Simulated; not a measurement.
# CH5ClN2OW: Born-Oppenheimer dynamics

Aim: follow CH5ClN2OW for 50 steps at constant energy (1500 K) and see how far bonds stretch and how energy moves between motion and potential.

Program: an electronic-structure code, Gaussian basis. Level of theory: BLYP/def2-SVP. These are calculated values, not measurements.

## (1) Structure used throughout

An earlier PBE0-D4 in a triple-zeta def2 set relaxation fixed the geometry. W takes the def2 core potential; no spin-orbit term is included.

SMILES `C[N]=[W]([NH2])(=[O])[Cl]`, 11 atoms, charge 0, spin multiplicity 1.

Atoms are counted from 1 here; the program's logs count them from 0.

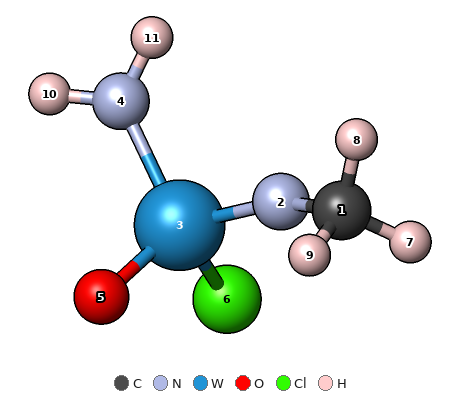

The structure; carbon dark grey, nitrogen light blue, tungsten blue, oxygen red, chlorine green, hydrogen pink; atoms are numbered from 1 in the order of the file.

As a file:

| atom | x (Å) | y (Å) | z (Å) |
| --- | --- | --- | --- |
| C1 | -0.55464 | -1.11771 | 1.65953 |
| N2 | -0.46190 | -0.23867 | 0.55068 |
| W3 | 0.25330 | 1.02282 | -0.42002 |
| N4 | 0.53784 | 0.22578 | -2.16535 |
| O5 | 1.75479 | 1.50590 | 0.23598 |
| Cl6 | -1.18973 | 2.80682 | -0.48345 |
| H7 | -1.45272 | -0.89131 | 2.24319 |
| H8 | -0.63856 | -2.15224 | 1.31081 |
| H9 | 0.31857 | -1.04090 | 2.31610 |
| H10 | 1.27538 | 0.53710 | -2.78118 |
| H11 | 0.15768 | -0.65759 | -2.46628 |

## (2) The run

in.yaml

```yaml
crystal:
  periodic: [false, false, false]
  atoms:
    - {symbol: C, position_ang: [-0.554641, -1.117711, 1.659529]}
    - {symbol: N, position_ang: [-0.461897, -0.238675, 0.550678]}
    - {symbol: W, position_ang: [0.253296, 1.022817, -0.420021]}
    - {symbol: N, position_ang: [0.537842, 0.225779, -2.165352]}
    - {symbol: O, position_ang: [1.754785, 1.505896, 0.235984]}
    - {symbol: Cl, position_ang: [-1.189732, 2.806823, -0.483452]}
    - {symbol: H, position_ang: [-1.452723, -0.891307, 2.243189]}
    - {symbol: H, position_ang: [-0.638558, -2.152237, 1.310806]}
    - {symbol: H, position_ang: [0.318568, -1.040901, 2.316097]}
    - {symbol: H, position_ang: [1.275385, 0.537103, -2.781175]}
    - {symbol: H, position_ang: [0.157685, -0.657587, -2.466282]}
basis:
  gaussian: {orbitals: def2-SVP}
magnetization: {spin_polarized: true, initial_magnetization: 0}
hamiltonian: {xc: {name: BLYP}}
md: {timestep: 2 fs, n_steps: 50, ensemble: nve, temperature: 1500, initial_velocities: maxwell_boltzmann, seed: 926}
```

Command:

```
dft run in.yaml --threads 4 --pin off --events-out ev --progress --plain --max-ram 11315MiB
```

Standard output, cut to the lines that bear on the results:

```text
Functional definition: BLYP
  name "BLYP"
  cite "Becke, Phys. Rev. A 38, 3098 (1988) doi:10.1103/PhysRevA.38.3098"
  cite "Lee, Yang & Parr, Phys. Rev. B 37, 785 (1988) doi:10.1103/PhysRevB.37.785"
[...]
1437 factors; their error is unknown
[...]
mean field -20488.04020226 eV, -752.9215901407 hartree, gradient 2.6e-5 eV, S^2 0.000000; 0 other end points of the search recorded, 0 dependent functions left out
[...]
reference -20488.04062768 eV, -752.9216057746 hartree; 32, 32 occupied and 99, 99 virtual orbitals, 1437 factors
md step     0: t =     0.00 fs  T =  1500.0 K  F+E_penalty+E_count = -20488.04020226 eV  E_kin = 1.745010 eV  conserved = -20486.29519228 eV  (38 SCF iters)
[...]
md step    12: t =    24.00 fs  T =   983.4 K  F+E_penalty+E_count = -20487.07383496 eV  E_kin = 1.144014 eV  conserved = -20485.92982121 eV  (44 SCF iters)
[...]
md step    24: t =    48.00 fs  T =  1033.1 K  F+E_penalty+E_count = -20487.13442083 eV  E_kin = 1.201796 eV  conserved = -20485.93262465 eV  (44 SCF iters)
[...]
md step    36: t =    72.00 fs  T =   799.2 K  F+E_penalty+E_count = -20487.05064680 eV  E_kin = 0.929765 eV  conserved = -20486.12088217 eV  (45 SCF iters)
[...]
md step    48: t =    96.00 fs  T =   837.7 K  F+E_penalty+E_count = -20486.84490326 eV  E_kin = 0.974517 eV  conserved = -20485.87038593 eV  (43 SCF iters)
[...]
md step    49: t =    98.00 fs  T =  1411.4 K  F+E_penalty+E_count = -20487.62096098 eV  E_kin = 1.641883 eV  conserved = -20485.97907753 eV  (42 SCF iters)
[...]
md step    50: t =   100.00 fs  T =  1050.2 K  F+E_penalty+E_count = -20487.27175220 eV  E_kin = 1.221696 eV  conserved = -20486.05005585 eV  (39 SCF iters)
Total energy: -20487.27218240 eV, -752.8933659313 hartree
Atom 0 at    -0.469697    -1.230850     1.635038 Å, force    -0.719978     0.861010    -1.672553 eV/Å
Atom 1 at    -0.432994    -0.220147     0.584133 Å, force    -0.539811    -1.979444     1.309206 eV/Å
Atom 2 at     0.238792     1.023977    -0.403772 Å, force     0.390682     1.468684    -1.510815 eV/Å
Atom 3 at     0.476650     0.210134    -2.160009 Å, force     2.842796     7.538129     1.176596 eV/Å
Atom 4 at     1.786186     1.468778     0.211303 Å, force     1.108440     0.358554     0.444306 eV/Å
Atom 5 at    -1.155108     2.854010    -0.556333 Å, force    -0.491287     0.572120     0.089609 eV/Å
Atom 6 at    -1.563630    -1.495815     1.623480 Å, force     0.834689    -1.024947     0.550982 eV/Å
Atom 7 at     0.363168    -1.945777     1.482216 Å, force    -0.650523    -0.771781    -0.371118 eV/Å
Atom 8 at    -0.179220    -0.789380     2.558111 Å, force    -0.014566     0.870595     1.648843 eV/Å
Atom 9 at     1.142718     0.667021    -2.849024 Å, force    -0.724004    -0.500894     0.840403 eV/Å
Atom 10 at     0.262957    -0.614806    -2.448114 Å, force    -2.036437    -7.392026    -2.505457 eV/Å
Dipole moment:    -0.088421    -0.688463    -0.241795 e Å
```

Wall time 3.1 min (4 threads of Arm Neoverse V2, shared host).

## (3) The trajectory

One row in 4; energies are counted from the first frame:

| time (fs) | T (K) | potential (meV) | conserved (meV) | N4–H11 (Å) |
| --- | --- | --- | --- | --- |
| 0.0 | 1500 | 0.0 | 0.00 | 1.008 |
| 8.0 | 676 | 1325.7 | 367.55 | 1.052 |
| 16.0 | 674 | 1276.5 | 315.69 | 1.090 |
| 24.0 | 983 | 966.4 | 365.37 | 1.134 |
| 32.0 | 830 | 1141.2 | 361.81 | 1.147 |
| 40.0 | 681 | 1326.7 | 373.68 | 1.110 |
| 48.0 | 1033 | 905.8 | 362.57 | 1.081 |
| 56.0 | 647 | 1271.6 | 279.65 | 0.947 |
| 64.0 | 753 | 1350.3 | 481.36 | 0.887 |
| 72.0 | 799 | 989.6 | 174.31 | 0.948 |
| 80.0 | 822 | 1188.4 | 399.61 | 1.118 |
| 88.0 | 972 | 781.6 | 167.64 | 1.141 |
| 96.0 | 838 | 1195.3 | 424.81 | 1.232 |

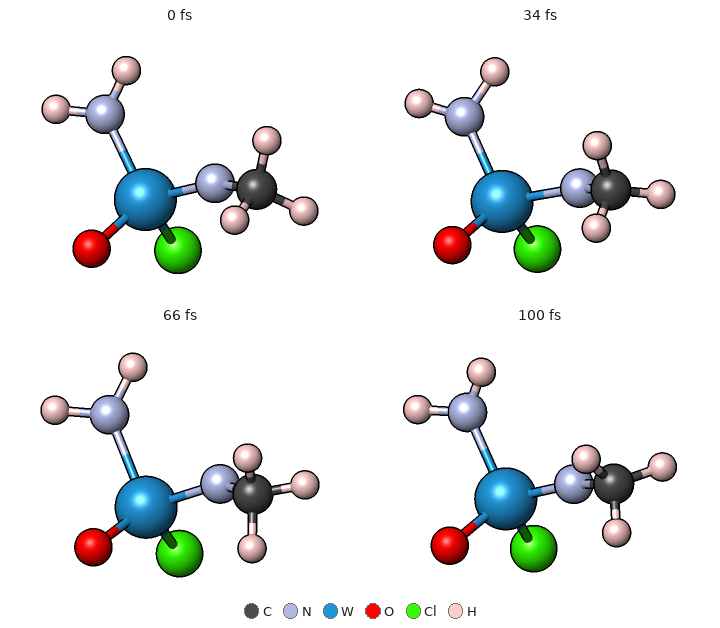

Four frames; sticks are those of the first frame.

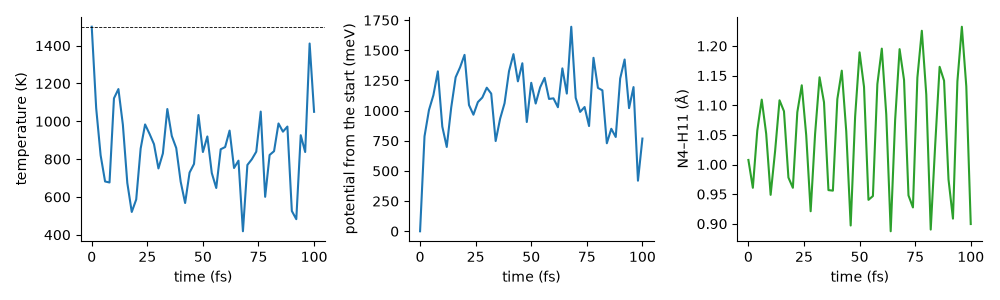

Temperature (the set value dashed), potential energy and the bond that swings most.

Positions (Å) and forces (eV/Å) at 100.0 fs:

```xyz
11

C    -0.470   -1.231    1.635   -0.720    0.861   -1.673
N    -0.433   -0.220    0.584   -0.540   -1.979    1.309
W     0.239    1.024   -0.404    0.391    1.469   -1.511
N     0.477    0.210   -2.160    2.843    7.538    1.177
O     1.786    1.469    0.211    1.108    0.359    0.444
Cl   -1.155    2.854   -0.556   -0.491    0.572    0.090
H    -1.564   -1.496    1.623    0.835   -1.025    0.551
H     0.363   -1.946    1.482   -0.651   -0.772   -0.371
H    -0.179   -0.789    2.558   -0.015    0.871    1.649
H     1.143    0.667   -2.849   -0.724   -0.501    0.840
H     0.263   -0.615   -2.448   -2.036   -7.392   -2.505
```

## (4) Outcome

| quantity | value |
| --- | --- |
| length | 50 steps of 2.0 fs |
| temperature, first and last frame | 1500, 1050 K |
| temperature, second half | mean 832 K, from 418 to 1411 K |
| swing of the potential | 1696 meV |
| largest change of the conserved energy | 548.68 meV |
| range of N4–H11 | 0.887 to 1.232 Å |

The temperature starts at 1500 K and ranges from 418 to 1500 K; in so small a system it swings widely. The conserved energy moves by 548.68 meV, 32.4 % of the potential's swing: the step is long for the fastest motion. N4–H11 swings most, by 0.35 Å; no bond breaks. A run of 100 fs gives no averages.
